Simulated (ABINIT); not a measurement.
**CaF2 (Fluorite): G0W0 in ABINIT against the bands in the screening**

Aim: move the bands in the screening of a G0W0 run on CaF2 (Fluorite) over a wide range.

Main program and level: ABINIT 10.8.3; PBE and many-body steps on it, plane waves.

## Step 1: Starting point

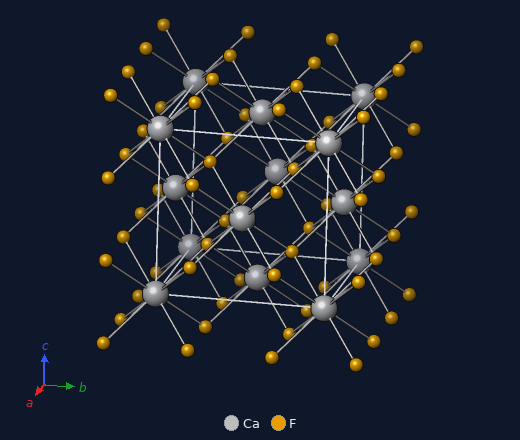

The cell as given, slightly off an axis (calcium light grey, fluorine orange). This picture shows the conventional cell, with its axes. Some periodic images of atoms are drawn too.

The cell and positions come from the Crystallography Open Database and are kept as given unless a step says otherwise.

## Step 2: Screening, 4×4×4 mesh, 20 bands, screening to 163.3 eV

This step: ABINIT 10.8.3; RPA screening on PBE, plane waves, norm-conserving pseudopotentials.

The RPA dielectric matrix is built and inverted for each q.

run.abi

```
acell 3*1.0 Angstrom
rprim 
  0.000000000000 2.731000000000 2.731000000000
  2.731000000000 0.000000000000 2.731000000000
  2.731000000000 2.731000000000 -0.000000000000
ntypat 2
znucl 20 9
natom 3
typat 1 2 2
xred 
  0.000000000000 0.000000000000 0.000000000000
  0.250000000000 0.250000000000 0.250000000000
  0.750000000000 0.750000000000 0.750000000000
pp_dirpath "pseudos"
pseudos "Ca.upf, F.upf"
ecut 36
ngkpt 4 4 4
nshiftk 1
shiftk 0 0 0
kptopt 1
chksymbreak 0
istwfk *1
occopt 1
irdwfk 1
optdriver 3
nband 20
ecuteps 6
inclvkb 2
awtr 1
symchi 1
indata_prefix "in"
outdata_prefix "out"
tmpdata_prefix "tmp"
```

Command:

```sh
$ OMP_NUM_THREADS=1 mpirun -n 8 abinit run.abi > log
```

The program printed:

```text
.Version 10.8.3 of ABINIT. v10.8.2 released Aug 2026.

 Symmetries : space group Fm -3 m (#225); Bravais cF (face-center cubic)
[... echo of the input left out ...]
== DATASET  1 ==================================================================
-   mpi_nproc: 8, omp_nthreads: 1 (-1 if OMP is not activated)

--- !DatasetInfo
iteration_state: {dtset: 1, }
dimensions: {natom: 3, nkpt: 8, mband: 20, nsppol: 1, nspinor: 1, nspden: 1, mpw: 2874, }
cutoff_energies: {ecut:  36.0, pawecutdg:  -1.0, }
electrons: {nelect:   2.40000000E+01, charge:   0.00000000E+00, occopt:   1.00000000E+00, tsmear:   1.00000000E-02, }

 SCREENING: Calculation of the susceptibility and dielectric matrices

 Based on a program developped by R.W. Godby, V. Olevano, G. Onida, and L. Reining.
 Incorporated in ABINIT by V. Olevano, G.-M. Rignanese, and M. Torrent.
.Using double precision arithmetic ; gwpc =  8

[... cell and pseudopotentials left out ...]
--------------------------------------------------------------------------------

 ==== K-mesh for the wavefunctions ====
 Number of points in the irreducible wedge :     8
[... list of points left out ...]
 Together with 48 symmetry operations and time-reversal symmetry
 yields    64 points in the full Brillouin Zone.

 ==== Q-mesh for the screening function ====
 Number of points in the irreducible wedge :     8
[... list of points left out ...]
 Together with 48 symmetry operations and time-reversal symmetry
 yields    64 points in the full Brillouin Zone.

 setmesh: FFT mesh size selected  =    27x   27x   27
          total number of points  =        19683

 vcoul_init : cutoff-mode = AUXILIARY_FUNCTION
 q-points for optical limit:   1
     1)      0.000010    0.000020    0.000030

- screening: taking advantage of time-reversal symmetry
- Maximum band index for partially occupied states nbvw = 12
- Remaining bands to be divided among processors   nbcw = 8
- Number of bands treated by each node ~1

 Number of electrons calculated from density =   24.0000; Expected =   24.0000
 average of density, n =  0.087301
 r_s =    1.3984
 omega_plasma =   28.5013 [eV]

 calculating chi0 at frequencies [eV] :
  1    0.000000E+00    0.000000E+00
  2    0.000000E+00    2.850135E+01

--------------------------------------------------------------------------------
  q-point number  1        q = ( 0.000000, 0.000000, 0.000000) [r.l.u.]
--------------------------------------------------------------------------------
[... chi0 elements left out ...]
 For q-point:  0.000010 0.000020 0.000030
  dielectric constant =   1.9332
  dielectric constant without local fields =   2.0531

  Average fulfillment of the sum rule on Im[epsilon] for q-point    1 :     12.39  [%]
[... wings left out ...]
  q-point number  2        q = ( 0.250000, 0.000000, 0.000000) [r.l.u.]
--------------------------------------------------------------------------------
[... chi0 elements left out ...]
  Average fulfillment of the sum rule on Im[epsilon] for q-point    2 :     26.83  [%]

 [... 6 further q-points ...]
```

The job ended after 2.7 s (8 MPI ranks of Arm Neoverse V2, shared host; peak memory 0.13 GiB).

Numbers from this step:

| Item | Value |
| --- | --- |
| ε∞ with local fields, on this mesh, along the program's q direction | 1.933 |
| the same without local fields | 2.053 |
| plasma frequency | 28.50 eV |
| plane waves in the screening matrix | 181 |

Local fields lower ε∞ by 6 %. On a Γ-centred mesh this coarse the value itself is usually too large, while a short band sum pulls it down.

## Step 3: 20 bands

This step: G0W0 on PBE, plane waves, norm-conserving pseudopotentials.

run.abi: that of step 2 with these lines changed.

```diff
@@ -24,8 +24,17 @@
 irdwfk 1
-optdriver 3
-nband 20
+optdriver 4
+nband 78
+gwcalctyp 0
+ecutsigx 36
+symsigma 1
+nkptgw 2
+kptgw 
+  0.5000000000 0.5000000000 0.0000000000
+  0.0000000000 0.0000000000 0.0000000000
+bdgw 
+  10 14
+  10 15
 ecuteps 6
-inclvkb 2
-awtr 1
-symchi 1
+irdscr 1
+ppmodel 1
 indata_prefix "in"
```

The program printed:

```text
.Version 10.8.3 of ABINIT. v10.8.2 released Aug 2026.

 Symmetries : space group Fm -3 m (#225); Bravais cF (face-center cubic)
[... echo of the input left out ...]
== DATASET  1 ==================================================================
-   mpi_nproc: 8, omp_nthreads: 1 (-1 if OMP is not activated)

--- !DatasetInfo
iteration_state: {dtset: 1, }
dimensions: {natom: 3, nkpt: 8, mband: 78, nsppol: 1, nspinor: 1, nspden: 1, mpw: 2874, }
cutoff_energies: {ecut:  36.0, pawecutdg:  -1.0, }
electrons: {nelect:   2.40000000E+01, charge:   0.00000000E+00, occopt:   1.00000000E+00, tsmear:   1.00000000E-02, }

 SIGMA: Calculation of the GW corrections

 Based on a program developped by R.W. Godby, V. Olevano, G. Onida, and L. Reining.
 Incorporated in ABINIT by V. Olevano, G.-M. Rignanese, and M. Torrent.
.Using double precision arithmetic ; gwpc =  8

[... cell and pseudopotentials left out ...]
--------------------------------------------------------------------------------

 ==== K-mesh for the wavefunctions ====
 Number of points in the irreducible wedge :     8
[... list of points left out ...]
 Together with 48 symmetry operations and time-reversal symmetry
 yields    64 points in the full Brillouin Zone.

 ==== Q-mesh for screening function ====
 Number of points in the irreducible wedge :     8
[... list of points left out ...]
 Together with 48 symmetry operations and time-reversal symmetry
 yields    64 points in the full Brillouin Zone.

 vcoul_init : cutoff-mode = AUXILIARY_FUNCTION
 q-points for optical limit:   1
     1)      0.000010    0.000020    0.000030
 setmesh: FFT mesh size selected  =    40x   40x   40
          total number of points  =        64000

 Number of electrons calculated from density =   24.0000; Expected =   24.0000
 average of density, n =  0.087301
 r_s =    1.3984
 omega_plasma =   28.5013 [eV]

 === KS Band Gaps ===
  >>>> For spin  1
   Minimum direct gap =   7.5850 [eV], located at k-point      :   0.0000  0.0000  0.0000
   Fundamental gap    =   7.3322 [eV], Top of valence bands at :   0.5000  0.5000  0.0000
                                       Bottom of conduction at :   0.0000  0.0000  0.0000
 SIGMA fundamental parameters:
 PLASMON POLE MODEL  1
 number of plane-waves for SigmaX                 2741
 number of plane-waves for SigmaC and W            181
 number of plane-waves for wavefunctions          2741
 number of bands                                    78
 number of independent spin polarizations            1
 number of spinorial components                      1
 number of k-points in IBZ                           8
 number of q-points in IBZ                           8
 number of symmetry operations                      48
 number of k-points in BZ                           64
 number of q-points in BZ                           64
 number of frequencies for dSigma/dE                 9
 frequency step for dSigma/dE [eV]                0.25
 number of omega for Sigma on real axis              0
 max omega for Sigma on real axis  [eV]           0.00
 zcut for avoiding poles [eV]                     0.10

 EPSILON^-1 parameters (SCR file):
 dimension of the eps^-1 matrix on file            181
 dimension of the eps^-1 matrix used               181
 number of plane-waves for wavefunctions          2741
 number of bands                                    20
 number of q-points in IBZ                           8
 number of frequencies                               2
 number of real frequencies                          1
 number of imag frequencies                          1

 matrix elements of self-energy operator (all in [eV])

 Perturbative Calculation

--- !SelfEnergy_ee
iteration_state: {dtset: 1, }
kpoint     : [   0.500,    0.500,    0.000, ]
spin       : 1
KS_gap     :    8.145
QP_gap     :   13.595
Delta_QP_KS:    5.450
data: !SigmaeeData |
     Band     E0 <VxcDFT>   SigX SigC(E0)      Z dSigC/dE  Sig(E)    E-E0       E
       10   0.851 -22.573 -30.056   4.620   0.800  -0.250 -24.863  -2.290  -1.439
       11   0.851 -22.573 -30.056   4.620   0.800  -0.250 -24.863  -2.290  -1.439
       12   1.210 -23.182 -30.691   4.664   0.800  -0.249 -25.459  -2.277  -1.067
       13   9.354 -13.312  -7.380  -2.306   0.875  -0.143 -10.138   3.173  12.527
       14  10.751 -15.901  -8.397  -2.657   0.871  -0.149 -11.681   4.221  14.971

--- !SelfEnergy_ee
iteration_state: {dtset: 1, }
kpoint     : [   0.000,    0.000,    0.000, ]
spin       : 1
KS_gap     :    7.585
QP_gap     :   11.697
Delta_QP_KS:    4.112
data: !SigmaeeData |
     Band     E0 <VxcDFT>   SigX SigC(E0)      Z dSigC/dE  Sig(E)    E-E0       E
       10   0.957 -22.744 -30.279   4.627   0.800  -0.249 -25.072  -2.328  -1.371
       11   0.957 -22.744 -30.279   4.627   0.800  -0.249 -25.072  -2.328  -1.371
       12   0.957 -22.744 -30.279   4.627   0.800  -0.249 -25.072  -2.328  -1.371
       13   8.542  -9.286  -5.096  -2.197   0.896  -0.117  -7.501   1.784  10.326
       14  10.399 -14.763  -7.258  -2.750   0.871  -0.148 -10.620   4.143  14.542
       15  10.399 -14.763  -7.258  -2.750   0.871  -0.148 -10.620   4.143  14.542

== END DATASET(S) ==============================================================
================================================================================

 -outvars: echo values of variables after computation  --------
           etotal      0.0000000000E+00
            nband          78
             nkpt           8
          spgroup         225
 [... the other variables as echoed above ...]

 Calculation completed.
```

Run time: 3.7 s. Hardware: 8 MPI ranks; peak memory 1.1 GiB; 29 s of CPU time.

Numbers from this step:

```
G0W0 gap on the points computed              : 11.39 eV
starting gap on the mesh                     : 7.332 eV
k of the valence top                         : 0.5, 0.5, 0
k of the conduction bottom                   : 0, 0, 0
Z at the valence top                         : 0.8
Z at the conduction bottom                   : 0.896
least direct G0W0 gap on the computed points : 11.70 eV
```

## Step 4: Screening, 4×4×4 mesh, 27 bands, screening to 163.3 eV

This step: RPA screening on PBE, plane waves, norm-conserving pseudopotentials.

run.abi: that of step 3 with these lines changed.

```diff
@@ -24,17 +24,8 @@
 irdwfk 1
-optdriver 4
-nband 78
-gwcalctyp 0
-ecutsigx 36
-symsigma 1
-nkptgw 2
-kptgw 
-  0.5000000000 0.5000000000 0.0000000000
-  0.0000000000 0.0000000000 0.0000000000
-bdgw 
-  10 14
-  10 15
+optdriver 3
+nband 27
 ecuteps 6
-irdscr 1
-ppmodel 1
+inclvkb 2
+awtr 1
+symchi 1
 indata_prefix "in"
```

The program printed:

```text
.Version 10.8.3 of ABINIT. v10.8.2 released Aug 2026.

 Symmetries : space group Fm -3 m (#225); Bravais cF (face-center cubic)
[... echo of the input left out ...]
== DATASET  1 ==================================================================
-   mpi_nproc: 8, omp_nthreads: 1 (-1 if OMP is not activated)

--- !DatasetInfo
iteration_state: {dtset: 1, }
dimensions: {natom: 3, nkpt: 8, mband: 27, nsppol: 1, nspinor: 1, nspden: 1, mpw: 2874, }
cutoff_energies: {ecut:  36.0, pawecutdg:  -1.0, }
electrons: {nelect:   2.40000000E+01, charge:   0.00000000E+00, occopt:   1.00000000E+00, tsmear:   1.00000000E-02, }

 SCREENING: Calculation of the susceptibility and dielectric matrices

 Based on a program developped by R.W. Godby, V. Olevano, G. Onida, and L. Reining.
 Incorporated in ABINIT by V. Olevano, G.-M. Rignanese, and M. Torrent.
.Using double precision arithmetic ; gwpc =  8

[... cell and pseudopotentials left out ...]
--------------------------------------------------------------------------------

 ==== K-mesh for the wavefunctions ====
 Number of points in the irreducible wedge :     8
[... list of points left out ...]
 Together with 48 symmetry operations and time-reversal symmetry
 yields    64 points in the full Brillouin Zone.

 ==== Q-mesh for the screening function ====
 Number of points in the irreducible wedge :     8
[... list of points left out ...]
 Together with 48 symmetry operations and time-reversal symmetry
 yields    64 points in the full Brillouin Zone.

 setmesh: FFT mesh size selected  =    27x   27x   27
          total number of points  =        19683

 vcoul_init : cutoff-mode = AUXILIARY_FUNCTION
 q-points for optical limit:   1
     1)      0.000010    0.000020    0.000030

- screening: taking advantage of time-reversal symmetry
- Maximum band index for partially occupied states nbvw = 12
- Remaining bands to be divided among processors   nbcw = 15
- Number of bands treated by each node ~1

 Number of electrons calculated from density =   24.0000; Expected =   24.0000
 average of density, n =  0.087301
 r_s =    1.3984
 omega_plasma =   28.5013 [eV]

 calculating chi0 at frequencies [eV] :
  1    0.000000E+00    0.000000E+00
  2    0.000000E+00    2.850135E+01

--------------------------------------------------------------------------------
  q-point number  1        q = ( 0.000000, 0.000000, 0.000000) [r.l.u.]
--------------------------------------------------------------------------------
[... chi0 elements left out ...]
 For q-point:  0.000010 0.000020 0.000030
  dielectric constant =   2.1073
  dielectric constant without local fields =   2.2527

  Average fulfillment of the sum rule on Im[epsilon] for q-point    1 :     19.93  [%]
[... wings left out ...]
  q-point number  2        q = ( 0.250000, 0.000000, 0.000000) [r.l.u.]
--------------------------------------------------------------------------------
[... chi0 elements left out ...]
  Average fulfillment of the sum rule on Im[epsilon] for q-point    2 :     38.42  [%]

 [... 6 further q-points ...]
```

The job ended after 3.3 s (8 MPI ranks; peak memory 0.96 GiB; 26 s of CPU time).

This step gave:

```
ε∞ with local fields, on this mesh, along the program's q direction : 2.107
the same without local fields                                       : 2.253
plasma frequency                                                    : 28.50 eV
plane waves in the screening matrix                                 : 181
```

## Step 5: 27 bands

The self-energy is evaluated for the states that the input lists, and the levels follow from it, in one-shot runs by the linearised quasiparticle equation.

This step: G0W0 on PBE, plane waves, norm-conserving pseudopotentials.

run.abi: that of step 4 with these lines changed.

```diff
@@ -24,8 +24,17 @@
 irdwfk 1
-optdriver 3
-nband 27
+optdriver 4
+nband 78
+gwcalctyp 0
+ecutsigx 36
+symsigma 1
+nkptgw 2
+kptgw 
+  0.5000000000 0.5000000000 0.0000000000
+  0.0000000000 0.0000000000 0.0000000000
+bdgw 
+  10 14
+  10 15
 ecuteps 6
-inclvkb 2
-awtr 1
-symchi 1
+irdscr 1
+ppmodel 1
 indata_prefix "in"
```

The program printed:

```text
.Version 10.8.3 of ABINIT. v10.8.2 released Aug 2026.

 Symmetries : space group Fm -3 m (#225); Bravais cF (face-center cubic)
[... echo of the input left out ...]
== DATASET  1 ==================================================================
-   mpi_nproc: 8, omp_nthreads: 1 (-1 if OMP is not activated)

--- !DatasetInfo
iteration_state: {dtset: 1, }
dimensions: {natom: 3, nkpt: 8, mband: 78, nsppol: 1, nspinor: 1, nspden: 1, mpw: 2874, }
cutoff_energies: {ecut:  36.0, pawecutdg:  -1.0, }
electrons: {nelect:   2.40000000E+01, charge:   0.00000000E+00, occopt:   1.00000000E+00, tsmear:   1.00000000E-02, }

 SIGMA: Calculation of the GW corrections

 Based on a program developped by R.W. Godby, V. Olevano, G. Onida, and L. Reining.
 Incorporated in ABINIT by V. Olevano, G.-M. Rignanese, and M. Torrent.
.Using double precision arithmetic ; gwpc =  8

[... cell and pseudopotentials left out ...]
--------------------------------------------------------------------------------

 ==== K-mesh for the wavefunctions ====
 Number of points in the irreducible wedge :     8
[... list of points left out ...]
 Together with 48 symmetry operations and time-reversal symmetry
 yields    64 points in the full Brillouin Zone.

 ==== Q-mesh for screening function ====
 Number of points in the irreducible wedge :     8
[... list of points left out ...]
 Together with 48 symmetry operations and time-reversal symmetry
 yields    64 points in the full Brillouin Zone.

 vcoul_init : cutoff-mode = AUXILIARY_FUNCTION
 q-points for optical limit:   1
     1)      0.000010    0.000020    0.000030
 setmesh: FFT mesh size selected  =    40x   40x   40
          total number of points  =        64000

 Number of electrons calculated from density =   24.0000; Expected =   24.0000
[...]
number of omega for Sigma on real axis              0
 max omega for Sigma on real axis  [eV]           0.00
 zcut for avoiding poles [eV]                     0.10

 EPSILON^-1 parameters (SCR file):
 dimension of the eps^-1 matrix on file            181
 dimension of the eps^-1 matrix used               181
 number of plane-waves for wavefunctions          2741
 number of bands                                    27
 number of q-points in IBZ                           8
 number of frequencies                               2
 number of real frequencies                          1
 number of imag frequencies                          1

 matrix elements of self-energy operator (all in [eV])

 Perturbative Calculation

--- !SelfEnergy_ee
iteration_state: {dtset: 1, }
kpoint     : [   0.500,    0.500,    0.000, ]
spin       : 1
KS_gap     :    8.145
QP_gap     :   12.910
Delta_QP_KS:    4.765
data: !SigmaeeData |
     Band     E0 <VxcDFT>   SigX SigC(E0)      Z dSigC/dE  Sig(E)    E-E0       E
       10   0.851 -22.573 -30.056   5.002   0.803  -0.246 -24.564  -1.992  -1.140
       11   0.851 -22.573 -30.056   5.002   0.803  -0.246 -24.564  -1.992  -1.140
       12   1.210 -23.182 -30.691   5.066   0.803  -0.246 -25.143  -1.961  -0.751
[...]
--- !SelfEnergy_ee
iteration_state: {dtset: 1, }
kpoint     : [   0.000,    0.000,    0.000, ]
spin       : 1
KS_gap     :    7.585
QP_gap     :   11.001
Delta_QP_KS:    3.416
data: !SigmaeeData |
     Band     E0 <VxcDFT>   SigX SigC(E0)      Z dSigC/dE  Sig(E)    E-E0       E
[...]
14  10.399 -14.763  -7.258  -3.245   0.872  -0.147 -11.048   3.715  14.115
       15  10.399 -14.763  -7.258  -3.245   0.872  -0.147 -11.048   3.715  14.115

== END DATASET(S) ==============================================================
================================================================================

 -outvars: echo values of variables after computation  --------
           etotal      0.0000000000E+00
            nband          78
             nkpt           8
          spgroup         225
 [... the other variables as echoed above ...]

 Calculation completed.
```

Wall time 3.7 s (8 MPI ranks); peak memory 1.1 GiB.

This step gave:

```yaml
g0w0_gap_on_the_points_computed: 10.69 eV
starting_gap_on_the_mesh: 7.332 eV
k_of_the_valence_top: 0.5, 0.5, 0
k_of_the_conduction_bottom: 0, 0, 0
z_at_the_valence_top: 0.803
z_at_the_conduction_bottom: 0.892
least_direct_g0w0_gap_on_the_computed_points: 11.00 eV
```

The gap on the mesh goes from 7.33 eV to 10.69 eV, a correction of +3.36 eV.

[end of part 1 of 2]

[Paths, hosts, dates, memory and timing lines, banners, echoed tables and standing remarks are left out of the program output.]

[Logs are printed without paths, hosts, clocks, repeated set-up lines and the standing remarks that a program may print on its own settings, such as how far it seeks lower states.]

[Runs of the session that timed out or met a known fault of the program may be left out.]

[Hosts, paths, dates, database ids (printed as entryN), source tags and the programs' standing remarks are cut or masked in the printed files.]

[G0W0 gaps are taken among the corrected bands and points alone; a level outside them can change the order at an edge.]

[Where the unnamed code stands beside ABINIT at settings called matched, ABINIT's density can come from a denser mesh and the files from another edition; pairs whose starting gaps differed by over 0.03 eV were left out, so agreement reads better than it is.]
